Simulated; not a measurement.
Field-gradient calculation of SnSe

The run: field-gradient calculation of SnSe (I4/mmm, 2 atoms in the cell). Method and program: DFT, LDA, PAW with the program's default frozen-core files, scalar-relativistic, no spin polarisation.

The structure derives from an entry of the Crystallography Open Database. It belongs to a series of runs on one base structure; here: zz strain of -2 %, PAW files.

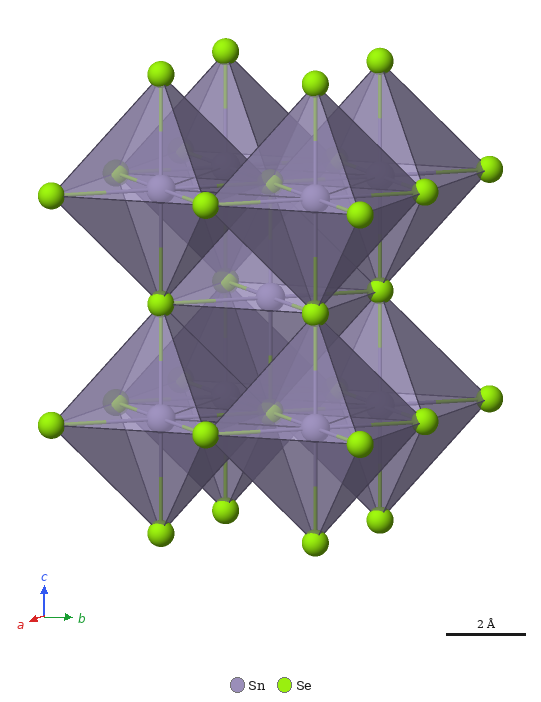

*The structure (polyhedral view of the cell 2 times as large as that of the calculation, set on its symmetry axes, seen slightly off an axis; polyhedra are completed across the faces of the cell).*

### Summary

| quantity | value |
| --- | --- |
| outcome | converged |
| space group (tolerance 0.01 Å) | I4/mmm (139) |
| electrons treated | 30 |
| free energy | −11263.6298 eV |
| Fermi energy | 9.245 eV |
| pressure | −2.23 GPa |
| field gradient V_zz (10²¹ V/m²) | Sn −2.96, Se −0.36 |
| largest force (length of the vector) | under 0.001 eV/Å |
| hardware | 1 thread of Intel Xeon (Sapphire Rapids), 64 GiB of memory available, shared host |
| wall time | 4.9 s |
| peak memory | 0.48 GiB |

The program warns: the field gradients leave out spin–orbit coupling.

### Input
```yaml
crystal:
  lattice:
    - [0.0, 3.01, 2.9498]
    - [3.01, 0.0, 2.9498]
    - [3.01, 3.01, 0.0]
  atoms:
    - { symbol: Sn, position: [0.0, 0.0, 0.0] }
    - { symbol: Se, position: [0.5, 0.5, 0.5] }
kpoints:
  mp_grid: { grid: [9, 9, 9] }
scf:
  occupations: { method: fermi_dirac, width: 0.02 }
hamiltonian:
  xc: lda
  pseudopotentials: { kind: paw }
output:
  forces: true
  stress: true
  eigenvalues: true
  efg: { contact_densities: true }
  write_density: true
  write_potential: true
  elf: true
  volumetric_format: npy
```

Launch command:
```bash
dft run input.yaml --threads 1 --pin off --max-ram 3072MiB --backend cpu --events-out ev --progress --plain --runs-dir out
```

### Log
```
Sn: output.efg is read without spin–orbit coupling, which moves field gradients at and beside such atoms by some per cent and up to a factor of two; PAW files take it under magnetization.noncollinear and magnetization.spin_orbit
Engine: dft, x86_64-unknown-linux-gnu
Pseudopotentials: kind: paw
Pseudopotential: Sn, paw, valence charge 14, recommended cutoff 420 eV (normal), Sn.paw
Pseudopotential: Se, paw, valence charge 16, recommended cutoff 420 eV (normal), Se.paw
Functional definition: SPW92
  exchange = slater_x
  correlation = pw_c
Crystal: 2 atoms, lattice volume = 53.451 Å³
Basis set: ecut = 420 eV, 1041 PW (Γ)
Bands: 19, of which v1, the nominal top of the filled ones, is band 15 counted from 1 (14 counted from 0)
Symmetry: 16 space group operations
Space group: I4/mmm (ITA 139), of the structure as read, at distance tolerance 3.8e-5 Å
k-points: 75 of 729
Non-local potential: Sn, projectors of the file, l = 0: 2, l = 1: 2, l = 2: 2, l = 3: 2
Non-local potential: Se, projectors of the file, l = 0: 2, l = 1: 2, l = 2: 3, l = 3: 1
PAW form: soft (Blöchl's): semilocal exchange-correlation on the pseudo side does not see the compensation charge
PAW frozen core: Sn, regenerated for the run's functional, and the local potential with it (the file was generated under x = pbe(κ = 0.804, μ = 0.2195149727645171), c = pbe(β = 0.06672455060314922))
PAW frozen core: Se, regenerated for the run's functional, and the local potential with it (the file was generated under x = pbe(κ = 0.804, μ = 0.2195149727645171), c = pbe(β = 0.06672455060314922))
PAW one-centre angular grid: Sn, 590 points (default); XC on 64 Gauss nodes
PAW one-centre angular grid: Se, 590 points (default); XC on 64 Gauss nodes
Initial density: superposition of atomic densities (neutral atoms: chi_scale 0, normalization atom), corrected by the library's trained network
Initial wavefunctions: pseudopotential atomic-orbital guess
Functional: x = slater, c = lda
SCF iter   1: F=—  HF=-11263.634819 eV  |F-HF|=—  |Δ(HF+E_count)|=         —  Δρ=5.19e-3  dr2=7.26e-3  ethr=1.77e-3  ⟨swp⟩=6.1  Hψ=7040  notcnv=0
preconditioner: auto → none  [insulator: Δε(μ)=0.458 eV  Ē_g=17.315 eV  σ=0.020 eV  W_gap=1.00  n_scr=14 (ndim 8)  ℏωp=22.7 eV  f_vac=0.014  D(μ)=0.00/eV (n_scr^D=0)  ε∞_Penn≈2.7]
SCF iter   2: F=—  HF=-11263.630170 eV  |F-HF|=—  |Δ(HF+E_count)|=   4.65e-3  Δρ=2.09e-3  dr2=9.97e-4  ethr=2.42e-5  ⟨swp⟩=2.1  Hψ=2972  notcnv=0
SCF iter   3: F=—  HF=-11263.629853 eV  |F-HF|=—  |Δ(HF+E_count)|=   3.17e-4  Δρ=3.83e-4  dr2=1.74e-4  ethr=3.32e-6  ⟨swp⟩=2.0  Hψ=2425  notcnv=0
SCF iter   4: F=—  HF=-11263.629798 eV  |F-HF|=—  |Δ(HF+E_count)|=   5.50e-5  Δρ=1.65e-4  dr2=7.79e-6  ethr=5.79e-7  ⟨swp⟩=2.5  Hψ=2186  notcnv=0
SCF iter   5: F=—  HF=-11263.629795 eV  |F-HF|=—  |Δ(HF+E_count)|=   2.16e-6  Δρ=3.09e-5  dr2=2.67e-7  ethr=2.60e-8  ⟨swp⟩=2.0  Hψ=2550  notcnv=0
SCF iter   6: F=-11263.629795 eV  HF=-11263.629795 eV  |F-HF|=6.61e-9  |Δ(HF+E_count)|=   1.52e-7  Δρ=9.51e-6  dr2=2.86e-8  ethr=3.33e-10  ⟨swp⟩=9.0  Hψ=10122  notcnv=0
SCF 1 converged in 6 iterations: F = -11263.629795 eV  dr2 = 2.86e-8
  greatest PAW one-centre occupation: 1.000 electrons in one spin orbital (limit 2), on the Se atom at site 1 (counted from 0), in its partial waves of l = 2
SCF converged after 6 iterations
Free energy (F): -11263.629795 eV
Harris-Foulkes:  -11263.629795 eV  (|F-HF|=6.61e-9)
Internal energy: -11263.629795 eV  (E = F + TS)
E sigma→0 (E₀):  -11263.629795 eV
Entropy (-TS):   -0.000000 eV (-0.000 meV/atom)
Fermi energy:    9.245436 eV
--- Per-component energies (eV) ---
  E_band       = -479.147018
  E_kinetic    = 305.187528
  E_local      = -3305.914686  (includes V_loc(G=0)·N_el)
  E_nonlocal   = -617.582028
  E_hartree    = 1736.419202
  E_xc         = -483.536839
  E_vxc        = -197.925101  (∫ρ·V_xc dr)
  E_paw        = -5818.188617  (= ΣΔE_a)
  E_vpaw       = -135.757640  (= ΣTr[D̂ρ^β])
  E_aug_tail   = -0.000621  (compensation charges beyond the density's cutoff)
  E_ewald      = -3082.655993
  E_core_change = 2.642261  (= ΣΔE_core)
  E_smearing   = -0.000000  (= −TS)
  E_closure    = -0.000000  (closes the sum)
  Σ components = -11263.629795   (vs F -11263.629795, Δ=0.00e0)
--- Forces (eV/Å), atoms counted from 1 ---
  atom   1  Sn     0.00000000     0.00000000     0.00000000
  atom   2  Se    -0.00000000    -0.00000000     0.00000000
  max |Σ_I F_I| component: 3.16e-30 eV/Å
--- Stress (GPa, compression-positive) ---
       -3.080117       0.000000       0.000000
        0.000000      -3.080117       0.000000
        0.000000      -0.000000      -0.542650
  P = ⅓ Tr σ = -2.2343 GPa (-22.343 kbar)
--- PAW observables at the nuclei: V_zz in 10²¹ V/m², potentials from the cell's mean, atoms counted from 1 ---
  atom   1  Sn V_zz =    -2.956142   η = 0.0000   by run symmetry: allowed
            electrostatic potential = -8171.473180 V   contact ρ = 1231560.777477 e/Å³
  atom   2  Se V_zz =    -0.361457   η = 0.0000   by run symmetry: allowed
            electrostatic potential = -4711.597678 V   contact ρ = 261635.346895 e/Å³
--- Band table (eV; the first three rows and the last of 75) ---
  k-point 0: bands = ["-38.8334", "-38.8318", "-38.8309", "-38.8309", "-38.8299", "-12.4441", "-12.4408", "-12.4376", "-12.4366", "-12.4366", "-4.9915", "3.8764", "6.6871", "6.8901", "6.8901", "13.1711", "13.1711", "13.6668", "14.8549"]
  k-point 1: bands = ["-38.8334", "-38.8318", "-38.8309", "-38.8309", "-38.8299", "-12.4446", "-12.4403", "-12.4382", "-12.4357", "-12.4352", "-4.9014", "3.3926", "6.7698", "6.8977", "7.2122", "12.4855", "12.5833", "12.9831", "14.8573"]
  k-point 2: bands = ["-38.8334", "-38.8318", "-38.8309", "-38.8308", "-38.8299", "-12.4467", "-12.4422", "-12.4377", "-12.4324", "-12.4312", "-4.6517", "2.4269", "6.8592", "6.9296", "7.8682", "11.3476", "11.5717", "11.8685", "15.0177"]
  k-point 74: bands = ["-38.8335", "-38.8317", "-38.8307", "-38.8307", "-38.8300", "-12.4704", "-12.4471", "-12.4361", "-12.4172", "-12.4167", "-3.6687", "2.5554", "3.4893", "5.3941", "5.5955", "12.1825", "13.8773", "14.0493", "15.0824"]
```

### File rho_z.tsv
```
# z_ang	rho[e/angstrom^3]
# format = dft-planar-average/11
# lattice	0.000000000	3.010000000	2.949800000
# lattice	3.010000000	0.000000000	2.949800000
# lattice	3.010000000	3.010000000	0.000000000
# sites	2
# site	50	0.000000000	0.000000000	0.000000000
# site	34	3.010000000	3.010000000	2.949800000
0.000000	8.568329e-1
0.141893	8.157551e-1
0.283786	7.076272e-1
0.425678	5.691190e-1
0.567571	4.378798e-1
0.709464	3.370547e-1
0.851357	2.735552e-1
0.993249	2.427296e-1
1.135142	2.374884e-1
1.277035	2.579683e-1
1.418928	3.151017e-1
1.560820	4.314221e-1
1.702713	6.325653e-1
1.844606	9.103943e-1
1.986499	1.176831e0
2.128391	1.290045e0
2.270284	1.176831e0
2.412177	9.103943e-1
2.554070	6.325653e-1
2.695962	4.314221e-1
2.837855	3.151017e-1
2.979748	2.579683e-1
3.121641	2.374884e-1
3.263533	2.427296e-1
3.405426	2.735552e-1
3.547319	3.370547e-1
3.689212	4.378798e-1
3.831105	5.691190e-1
3.972997	7.076272e-1
4.114890	8.157551e-1
```

### File v_z.tsv
```
# z_ang	v_es[eV]	v_tot[eV]
# format = dft-planar-average/11
# xc	lda
# density_cutoff_ev	1680
# datasets	Sn=:simpson_from_first_knot:soft:shift=-1220914	Se=:simpson_from_first_knot:soft:shift=-2261459
# lattice	0.000000000	3.010000000	2.949800000
# lattice	3.010000000	0.000000000	2.949800000
# lattice	3.010000000	3.010000000	0.000000000
# sites	2
# site	50	0.000000000	0.000000000	0.000000000
# site	34	3.010000000	3.010000000	2.949800000
0.000000	8.765079e0	-2.524924e0
0.141893	8.604700e0	-2.604361e0
0.283786	8.179083e0	-2.804329e0
0.425678	7.634941e0	-3.024148e0
0.567571	7.157246e0	-3.141729e0
0.709464	6.900285e0	-3.066795e0
0.851357	6.902928e0	-2.810576e0
0.993249	7.014803e0	-2.550043e0
1.135142	7.078173e0	-2.439723e0
1.277035	7.073896e0	-2.474870e0
1.418928	7.040287e0	-2.596113e0
1.560820	7.035906e0	-2.731332e0
1.702713	7.079713e0	-2.840676e0
1.844606	7.135823e0	-2.928125e0
1.986499	7.179602e0	-2.985752e0
2.128391	7.196081e0	-3.005726e0
2.270284	7.179602e0	-2.985752e0
2.412177	7.135823e0	-2.928125e0
2.554070	7.079713e0	-2.840676e0
2.695962	7.035906e0	-2.731332e0
2.837855	7.040287e0	-2.596113e0
2.979748	7.073896e0	-2.474870e0
3.121641	7.078173e0	-2.439723e0
3.263533	7.014803e0	-2.550043e0
3.405426	6.902928e0	-2.810576e0
3.547319	6.900285e0	-3.066795e0
3.689212	7.157246e0	-3.141729e0
3.831105	7.634941e0	-3.024148e0
3.972997	8.179083e0	-2.804329e0
4.114890	8.604700e0	-2.604361e0
```

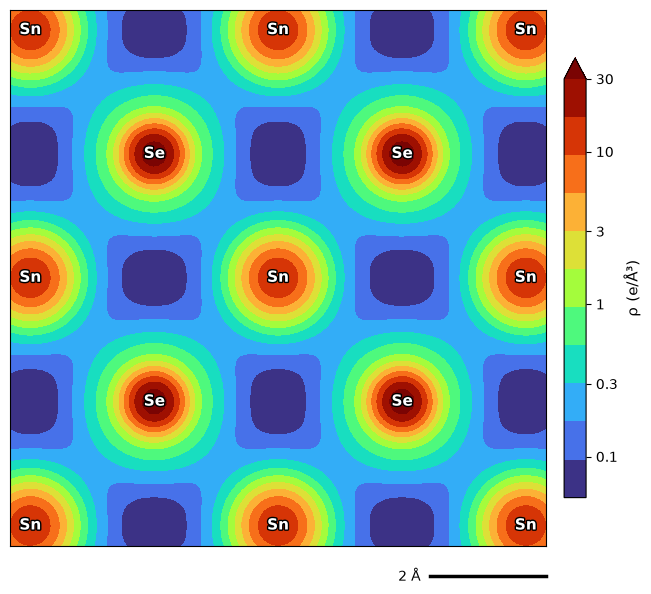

*Valence charge density (pseudo) on the (001) plane of the conventional cell.*

Sn–Se (3.01 Å): ρ is about 0.22 e/Å³ halfway. Away from the nuclei the density in this plane falls to 0.05 e/Å³ at its lowest. In a PAW calculation such maps are meaningful between the atoms, not at the nuclei.

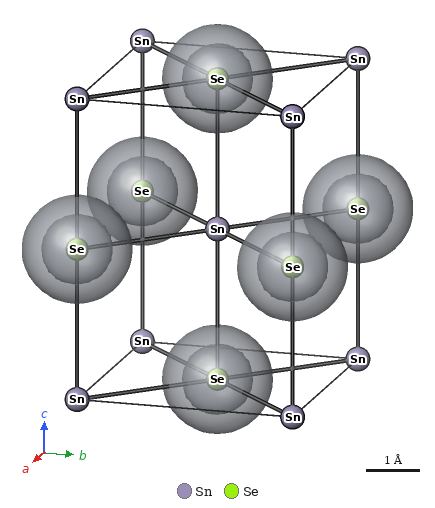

*Isosurface of the electron localisation function at 0.75 (grey), seen slightly off an axis. Only the valence region is drawn (cores and ρ < 0.01 e/Å³ removed). Sticks mark near contacts. The outline is the cell set on symmetry axes.*

Values along the shortest contacts: Sn–Se (2.95 Å): the ELF peaks at about 0.80 in the valence shell of Se, 0.8 Å from its nucleus, and drops to about 0.30 between the two atoms. Sn–Se (3.01 Å): the ELF peaks at about 0.80 in the valence shell of Se, 0.8 Å from its nucleus, and drops to about 0.30 between the two atoms.
